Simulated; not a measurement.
**Single-point calculation, with input and output: SiC**

SiC (slab, 20 atoms in the cell), computed with DFT PBE, scalar-relativistic, plane waves, PAW, no spin polarisation.

The structure derives from an entry of the Crystallography Open Database. It belongs to a series of runs on one base structure; here: clean surface. Figures and captions count atoms from 1; the log counts them from 0 in places.

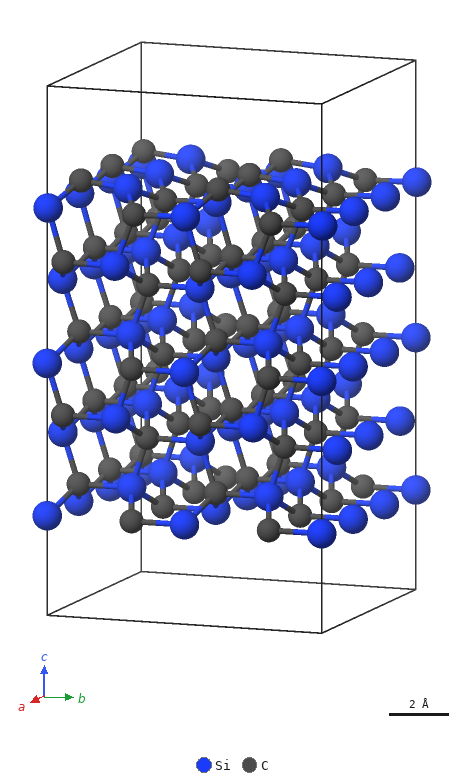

Figure 1. The input geometry (ball-and-stick view of the 3 × 2 repeat of the cell, with the vacuum cut short, seen slightly off an axis). Near neighbours in the crystal (not all of them lie inside the picture): Si has 3 C at 1.74 to 1.94 Å; C has 3 Si at 1.74 to 1.94 Å; Si has 4 C at 1.82 to 1.97 Å; C has 4 Si at 1.84 to 1.97 Å.

**Input**
```yaml
crystal:
  lattice:
    - [3.07599821, 0.0, 0.0]
    - [0.0, 5.048, 0.0]
    - [0.0, 0.0, 31.543534619]
  atoms:
    - { symbol: Si, position: [0.0, 0.0, 0.3170221765] }
    - { symbol: C, position: [0.0, 0.615, 0.3170221765] }
    - { symbol: Si, position: [0.5, 0.5, 0.3451726145] }
    - { symbol: C, position: [0.5, 0.115, 0.3451726145] }
    - { symbol: Si, position: [0.5, 0.0, 0.4014734811] }
    - { symbol: C, position: [0.5, 0.615, 0.4014734811] }
    - { symbol: Si, position: [0.0, 0.5, 0.4296239191] }
    - { symbol: C, position: [0.0, 0.115, 0.4296239191] }
    - { symbol: Si, position: [0.0, 0.0, 0.4859247857] }
    - { symbol: C, position: [0.0, 0.615, 0.4859247857] }
    - { symbol: Si, position: [0.5, 0.4948366342, 0.5143236428] }
    - { symbol: C, position: [0.5, 0.119412768, 0.5143978143] }
    - { symbol: Si, position: [0.5, -0.0027772114, 0.5712807872] }
    - { symbol: C, position: [0.5, 0.6202573166, 0.5711450441] }
    - { symbol: Si, position: [0.0, 0.4922418468, 0.5987716629] }
    - { symbol: C, position: [0.0, 0.1185700442, 0.5993866716] }
    - { symbol: Si, position: [0.0, 0.0067947343, 0.6583525655] }
    - { symbol: C, position: [0.0, 0.6323067622, 0.6570165839] }
    - { symbol: Si, position: [0.5, 0.4739894881, 0.6764684147] }
    - { symbol: C, position: [0.5, 0.1319851993, 0.6820075154] }
basis:
  ecutwfc: 420.0
  fft_grid_basis: typed
kpoints:
  mp_grid: { grid: [19, 12, 1] }
hamiltonian:
  xc: pbe
scf:
  occupations: { method: gaussian, width: 0.1 }
output:
  forces: true
  eigenvalues: true
  band_densities:
    - { e_range: [-2.25, -1.45] }
    - { e_range: [-1.45, -0.85] }
    - { e_range: [-0.85, -0.5] }
    - { e_range: [-0.5, 0.0] }
    - { e_range: [0.0, 0.55] }
    - { e_range: [0.55, 0.9] }
    - { e_range: [0.9, 1.5] }
    - { e_range: [1.5, 2.1] }
  band_residual_tolerance: 1.0e-05
  write_potential: true
  elf: true
  write_density: true
  volumetric_format: npy
efield:
  axis: 3
  dipole_correction: true
  ramp_width: 0.04
checkpoint:
  read: start.run
  write: ck
  compress: false
  write_wavefunctions: false
  write_every: 100000
```

Hardware: 2 threads of AMD EPYC (Zen 5), 32 GiB of memory available, shared host.

Command:
```bash
dft run input.yaml --threads 2 --pin off --max-ram 4423MiB --backend cpu --events-out ev --progress --plain --runs-dir out
```

**Log**
```
Engine: dft, x86_64-unknown-linux-gnu
Pseudopotentials: kind: paw
Pseudopotential: Si, paw, valence charge 4, recommended cutoff 420 eV (normal), Si.paw
Pseudopotential: C, paw, valence charge 4, recommended cutoff 420 eV (normal), C.paw
Functional definition: PBE
  parameter kappa = 0.804
  parameter beta = 0.06672455060314922
  exchange = pbe_x(kappa = kappa, mu = beta*pi^2/3)
  correlation = pbe_c(beta = beta)
Crystal: 20 atoms, lattice volume = 489.797 Å³
Basis set: ecut = 420 eV, 9551 PW (Γ), exchange–correlation on 48×72×432 points (8 copies of the dense FFT grid, shifted against one another)
Bands: 60, of which v1, the nominal top of the filled ones, is band 40 counted from 1 (39 counted from 0)
Symmetry: 2 space group operations
Space group: Pm (ITA 6), of the structure as read, at distance tolerance 7.9e-5 Å
k-points: 70 of 228 (time reversal used)
Non-local potential: Si, projectors of the file, l = 0: 2, l = 1: 2, l = 2: 2
Non-local potential: C, projectors of the file, l = 0: 2, l = 1: 2, l = 2: 1
PAW form: soft (Blöchl's): semilocal exchange-correlation on the pseudo side does not see the compensation charge
PAW one-centre angular grid: Si, 110 points (default); XC on 64 Gauss nodes
PAW one-centre angular grid: C, 110 points (default); XC on 64 Gauss nodes
Initial density: read from a saved state, or passed on in memory by an earlier SCF of this step, an earlier step, the calling program or the single point that the run made first
Stability of the state it starts from, as read at its close in the unpolarized treatment: not read negative (Ritz values of 1 − χ₀K, real part plus size of imaginary part, from 1.1 to 1.5, by its mixing steps under the symmetry group of the SCF that read it)
Initial wavefunctions: pseudopotential atomic-orbital guess
Functional: x = pbe(κ = 0.804, μ = 0.2195149727645171), c = pbe(β = 0.06672455060314922)
iter 1 solved again at ethr=2.52e-7 eV; its pass at ethr=3.10e-3 eV (dr2=2.02e-4 eV) is discarded
SCF iter   1: F=—  HF=-8866.096163 eV  |F-HF|=—  |Δ(HF+E_count)|=         —  Δρ=4.91e-5  dr2=1.53e-5  ethr=2.52e-7  p=0.012 e·Å  D=4.27e-3 V/Å  ΔV_dip=-0.13 eV  dr2_dipole=1.52e-7  V_vac-E_F(+/−)=4.95/5.08 eV  ⟨swp⟩=8.2  Hψ=48817  notcnv=0  defer=86
efield: sawtooth ramp at fractional position 0.9800 (handed on by an earlier solve), width 0.0400; the density the first Hamiltonian is built on has a dipole p = 0.012 e·Å; the dipole correction subtracts the counter field D = 4.27e-3 V/Å, which shifts the + side's vacuum level by -0.13 eV against the − side's; the planar-averaged density in the ramp window peaks in size at 8.2e-8 e/Å³
preconditioner: auto → Resta (q_TF=auto, 2.017 Å⁻¹)  ε∞=2.8  [insulator: Δε(μ)=0.546 eV  Ē_g=11.188 eV  σ=0.100 eV  W_gap=1.00  n_scr=50 (ndim 8)  ℏωp=15.0 eV  f_vac=0.521  D(μ)=0.00/eV (n_scr^D=0)  ε∞_Penn≈2.8  vacuum switching on, ρ_ref=9.1e-3 e/Å³]
SCF iter   2: F=—  HF=-8866.096368 eV  |F-HF|=—  |Δ(HF+E_count)|=   2.05e-4  Δρ=2.64e-5  dr2=5.70e-6  ethr=1.91e-8  p=0.011 e·Å  D=4.20e-3 V/Å  ΔV_dip=-0.13 eV  dr2_dipole=4.40e-8  V_vac-E_F(+/−)=4.95/5.08 eV  ⟨swp⟩=2.3  Hψ=7230  notcnv=0  defer=64
SCF iter   3: F=—  HF=-8866.096367 eV  |F-HF|=—  |Δ(HF+E_count)|=   7.61e-7  Δρ=1.37e-5  dr2=1.03e-6  ethr=7.13e-9  p=0.011 e·Å  D=4.23e-3 V/Å  ΔV_dip=-0.13 eV  dr2_dipole=2.23e-9  V_vac-E_F(+/−)=4.95/5.08 eV  ⟨swp⟩=2.0  Hψ=5969  notcnv=0  defer=60
SCF iter   4: F=—  HF=-8866.096367 eV  |F-HF|=—  |Δ(HF+E_count)|=   1.28e-7  Δρ=4.61e-6  dr2=1.42e-7  ethr=1.28e-9  p=0.011 e·Å  D=4.23e-3 V/Å  ΔV_dip=-0.13 eV  dr2_dipole=1.10e-8  V_vac-E_F(+/−)=4.95/5.08 eV  ⟨swp⟩=2.1  Hψ=5500  notcnv=0  defer=60
SCF iter   5: F=-8866.096367 eV  HF=-8866.096367 eV  |F-HF|=5.05e-9  |Δ(HF+E_count)|=   1.25e-8  Δρ=1.30e-6  dr2=1.56e-8  ethr=1.25e-10  p=0.011 e·Å  D=4.21e-3 V/Å  ΔV_dip=-0.13 eV  dr2_dipole=1.27e-9  V_vac-E_F(+/−)=4.95/5.08 eV  ⟨swp⟩=41.4  Hψ=52622  notcnv=0
SCF 1 converged in 5 iterations: F = -8866.096367 eV  dr2 = 1.56e-8
  greatest PAW one-centre occupation: 0.659 electrons in one spin orbital (limit 2), on the C atom at site 19 (counted from 0), in its partial waves of l = 0
```

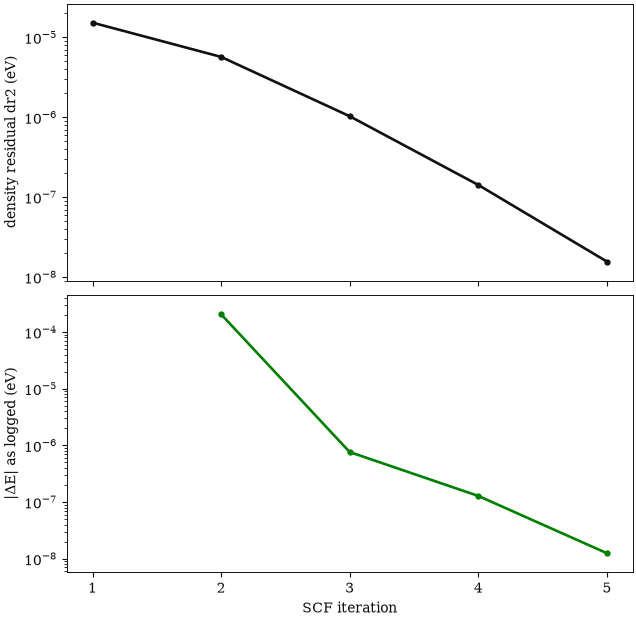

Figure 2. Convergence of the self-consistent field: density residual dr2 and size of the energy change against the SCF iteration. The residual falls at every step.

```
WARN: The output density's exchange-correlation potential varies sharply where the density is thin. Do not read a vacuum level from v_tot or v_xc, or from such a field of the output density. On a cell that repeats whose density bears no net charge and no dipole along the vacuum's axis use v_es (v_loc + v_h of the components); under efield.dipole_correction with no amplitude use v_es + v_field, which holds any external_charges[].barrier, or the levels of the report's work_function block, which leave it out; under a non-zero efield.amplitude the vacuum is tilted and has no level; on a cell that repeats and bears such a dipole with no correction it is tilted too, and efield.dipole_correction with no amplitude gives each side of its ramp a level where efield: is served; in a cell that repeats whose density bears a net charge (total_charge, or a fill off its count) it is curved and has none; of a slab under crystal.periodic whose density bears no net charge use v_es, which has a level on each side, short of where the two are joined; of another it falls or rises all the way out and has none; of a slab beside external_charges read slab_vacuum_level instead, which it has where they leave it neutral. The grid or the basis barely resolves most such structure, and the values can differ between equally converged runs; as a rule a tighter scf.convergence.dr2_threshold does not remove it. Where the density itself ripples (under the LDA too) a higher basis.ecutwfc lessens it. The files hold the spikes' plane waves up to the density's cutoff. Files: v_tot_of_output_density and the like, and their columns of v_z.tsv (output.write_potential); v_xc_of_output_density and the like, and their columns of v_comp_z.tsv (output.write_potential_components). Measured: with its Gaussian average of σ = 0.25 Å subtracted twice, the exchange-correlation potential is over 0.1 eV at 64 of the grid points where the equally averaged density (valence and model cores) is under 1e-3 e/Å³, and 0.388 eV at the most among them, at an averaged density of 1.4e-7 e/Å³. The input density's (outcome.potential() and, of a run that writes arrays, v_tot and v_xc) is over 0.1 eV, so measured, at 52 points of its own thin density, 0.384 eV at the most. See output.write_potential in the manual, Limitations
SCF converged after 5 iterations
Free energy (F): -8866.096367 eV
Harris-Foulkes:  -8866.096367 eV  (|F-HF|=5.05e-9)
Internal energy: -8866.096365 eV  (E = F + TS)
E sigma→0 (E₀):  -8866.096366 eV
Entropy (-TS):   -0.000002 eV (-0.000 meV/atom)
Fermi energy:    1.423214 eV
Dipole field:    D = 0.004239 V/Å  (p = 0.011474 e·Å, saw-weighted, corrected)
Work function:   Φ+ = 4.9507 eV   Φ− = 5.0844 eV
Levels:          The Fermi level and band energies are counted from a zero that moves with the ramp; work functions are not
--- Per-component energies (eV) ---
  E_band       = -402.644619
  E_kinetic    = 1343.122034
  E_local      = -67132.733838  (includes V_loc(G=0)·N_el)
  E_nonlocal   = 519.556101
  E_hartree    = 33021.719822
  E_xc         = -1048.973294
  E_vxc        = -1085.334047  (∫ρ·V_xc dr)
  E_paw        = -6119.642063  (= ΣΔE_a)
  E_vpaw       = -90.700492  (= ΣTr[D̂ρ^β])
  E_aug_tail   = 0.000132  (compensation charges beyond the density's cutoff)
  E_efield     = 0.000024  (sawtooth field / dipole correction)
  E_vefield    = -0.000799  (∫n·V_field dr)
  E_ewald      = 30550.854717
  E_smearing   = -0.000002  (= −TS)
  E_closure    = -0.000000  (closes the sum)
  Σ components = -8866.096367   (vs F -8866.096367, Δ=0.00e0)
--- Forces (eV/Å), atoms counted from 1 ---
  atom   1  Si     0.00000000    -2.75225462     1.38452082
  atom   2  C      0.00000000     1.81298699     0.83900664
  atom   3  Si     0.00000000     0.10763338    -2.26116292
  atom   4  C      0.00000000     1.28700013    -0.90137268
  atom   5  Si     0.00000000    -1.37717420     0.09473032
  atom   6  C      0.00000000     0.74941170     0.49817900
  atom   7  Si     0.00000000    -0.63244358    -0.09865128
  atom   8  C      0.00000000     0.84022419    -0.16953561
  atom   9  Si     0.00000000    -0.73518363     0.26289664
  atom  10  C      0.00000000     0.70746471     0.35832333
  atom  11  Si     0.00000000    -0.00443934    -0.00448227
  atom  12  C      0.00000000    -0.00948424    -0.00508253
  atom  13  Si     0.00000000     0.00492546    -0.00820285
  atom  14  C      0.00000000     0.00910326     0.00546118
  atom  15  Si     0.00000000     0.00125884     0.00094587
  atom  16  C      0.00000000    -0.01016783     0.00953377
  atom  17  Si     0.00000000    -0.00513003    -0.01306155
  atom  18  C      0.00000000    -0.00619268     0.00766375
  atom  19  Si     0.00000000     0.00405065    -0.00262968
  atom  20  C      0.00000000     0.00842329     0.00280389
  max |Σ_I F_I| component: 1.16e-4 eV/Å
--- Band table (eV; the first three rows and the last of 70) ---
  k-point 0: bands = ["-14.6339", "-14.2220", "-13.5027", "-12.5843", "-11.7112", "-11.0934", "-10.7252", "-10.1598", "-9.5888", "-9.2209", "-7.7299", "-7.3156", "-7.0196", "-6.7373", "-6.4736", "-5.2242", "-4.7729", "-4.7318", "-4.0622", "-3.3408", "-2.5024", "-2.3666", "-2.2491", "-1.8247", "-1.7385", "-1.6954", "-1.1683", "-0.9907", "-0.7167", "-0.3829", "-0.2837", "-0.2214", "-0.1881", "-0.0743", "0.2062", "0.4948", "0.6237", "0.6883", "0.9585", "1.1536", "2.5906", "3.4733", "3.7562", "4.2790", "5.0492", "5.1906", "5.6095", "5.7472", "5.8529", "6.2557", "6.4413", "6.5520", "6.8468", "7.1980", "7.4256", "7.5261", "7.6595", "7.7002", "7.7558", "7.8243"]
  k-point 1: bands = ["-14.6004", "-14.1893", "-13.4710", "-12.5547", "-11.6855", "-11.2444", "-10.8695", "-10.2852", "-9.6619", "-9.2921", "-7.5227", "-7.1537", "-7.0667", "-6.6164", "-6.4109", "-5.1572", "-4.7926", "-4.5712", "-4.0161", "-3.4494", "-2.4776", "-2.3442", "-2.2253", "-1.8665", "-1.7163", "-1.6358", "-1.1493", "-0.9250", "-0.7002", "-0.4329", "-0.3871", "-0.2361", "-0.2336", "-0.0160", "0.1650", "0.4043", "0.5898", "0.6237", "0.9279", "1.0515", "2.5803", "3.4760", "3.7675", "4.2829", "4.9334", "5.1692", "5.4921", "5.7741", "5.8532", "6.2546", "6.4500", "6.4853", "6.8558", "7.2502", "7.3324", "7.5195", "7.6595", "7.6802", "7.7796", "7.9039"]
  k-point 2: bands = ["-14.5000", "-14.0914", "-13.3767", "-12.4676", "-11.6494", "-11.5781", "-11.2202", "-10.6042", "-9.8821", "-9.4604", "-7.2589", "-6.9851", "-6.6191", "-6.4508", "-6.0795", "-5.3316", "-4.5018", "-4.1792", "-3.9264", "-3.6150", "-2.4037", "-2.3802", "-2.1548", "-2.0113", "-1.6512", "-1.3628", "-1.0947", "-0.9087", "-0.6568", "-0.5814", "-0.5702", "-0.3593", "-0.2509", "-0.0460", "0.0492", "0.0848", "0.4935", "0.5171", "0.8420", "0.8735", "2.5109", "3.4471", "3.8099", "4.2986", "4.6364", "5.1194", "5.2860", "5.8511", "5.8729", "6.2498", "6.4043", "6.5659", "6.9269", "7.1778", "7.4534", "7.5328", "7.6241", "7.6922", "7.7391", "7.8152"]
  k-point 69: bands = ["-11.1098", "-10.9606", "-10.8333", "-10.7255", "-10.6488", "-10.6115", "-10.4841", "-10.4782", "-9.9626", "-9.0505", "-7.4502", "-7.3390", "-7.2601", "-7.2026", "-6.8738", "-6.8526", "-6.7645", "-6.5886", "-6.3330", "-6.0159", "-3.6300", "-3.5071", "-3.1203", "-3.0328", "-2.5652", "-2.4049", "-2.0944", "-2.0407", "-1.6737", "-1.6064", "-1.4468", "-1.3407", "-1.3130", "-1.2455", "-1.1636", "-1.1454", "-1.0203", "-0.9493", "0.5051", "1.1338", "1.7470", "2.3289", "4.4081", "4.4449", "4.6397", "4.6612", "5.1887", "5.2100", "5.4461", "5.4962", "5.5811", "5.8572", "6.2494", "6.3704", "6.5202", "6.5295", "7.1334", "7.4107", "7.7658", "7.9722"]
--- Band densities, each state counted as filled ---
  window                                       electrons  max residual (eV)  cut levels
  e_range: [-2.25, -1.45]                       6.201754             3.5e-9           0
  e_range: [-1.45, -0.85]                       3.192982             3.4e-9           0
  e_range: [-0.85, -0.5]                        1.798246             3.4e-9           0
  e_range: [-0.5, 0]                            0.491228             3.3e-9           0
  e_range: [0, 0.55]                            0.605263             3.5e-6           0
  e_range: [0.55, 0.9]                          0.473684             3.5e-6           0
  e_range: [0.9, 1.5]                           1.500000             3.5e-6           0
  e_range: [1.5, 2.1]                           1.140351             1.2e-6           0
```

**File band_densities.tsv**
```
# window	n_electrons	max_residual_ev	n_cut_levels
# fermi_ev = 1.423214
# range_zeros_ev = 1.423214
# range_zeros_ev: from where a range's energies are measured, in spin up and in spin down where the run solves two channels
e_range_-2.25_-1.45	6.201754	3.523e-9	0
e_range_-1.45_-0.85	3.192982	3.449e-9	0
e_range_-0.85_-0.5	1.798246	3.444e-9	0
e_range_-0.5_0	0.491228	3.287e-9	0
e_range_0_0.55	0.605263	3.471e-6	0
e_range_0.55_0.9	0.473684	3.492e-6	0
e_range_0.9_1.5	1.500000	3.508e-6	0
e_range_1.5_2.1	1.140351	1.223e-6	0
```

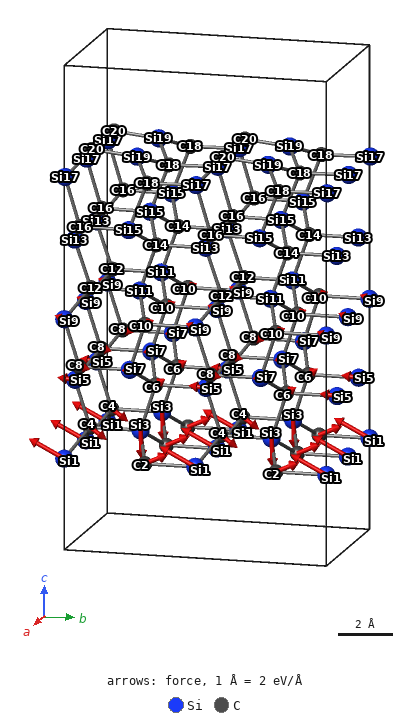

Figure 3. Forces on the atoms as red arrows (ball-and-stick view of the 2 × 2 repeat of the cell, with the vacuum cut short, seen slightly off an axis; atoms are numbered from 1 in the order of the input); the smallest are left out. The largest act on Si1 (3.08 eV/Å); Si3 (2.26 eV/Å); C2 (2.00 eV/Å); C4 (1.57 eV/Å), among others. The geometry is not a stationary point of this energy.

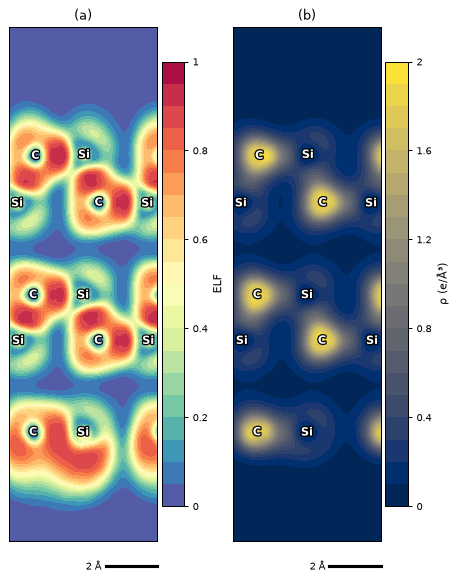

Figure 4. (a) electron localisation function; (b) valence charge density (pseudo) on the (100) plane of the calculation cell, a cut from vacuum to vacuum. The section cuts through Si and C sites. Si–C (1.87 Å): ρ at the midpoint is about 0.91 e/Å³; the ELF peaks at about 0.95 between the atoms (a covalent bond). The density dies away to nearly zero in the vacuum. The fields are those of the smooth PAW valence density.

**Key numbers**

```json
{"quantity": "outcome", "value": "converged"}
{"quantity": "electrons treated", "value": "80"}
{"quantity": "free energy", "value": "−8866.0964 eV"}
{"quantity": "work function, top face", "value": "4.95 eV"}
{"quantity": "work function, bottom face", "value": "5.08 eV"}
{"quantity": "Fermi energy", "value": "1.423 eV"}
{"quantity": "gap on the k-point mesh", "value": "0.55 eV"}
{"quantity": "work function (upper face)", "value": "4.95 eV"}
{"quantity": "largest force (length of the vector)", "value": "3.081 eV/Å"}
{"quantity": "wall time", "value": "61 s (CPU time 2 min)"}
{"quantity": "peak memory", "value": "1.7 GiB"}
```

**Remarks**

The program warns: the exchange-correlation potential is rough where the density is thin.
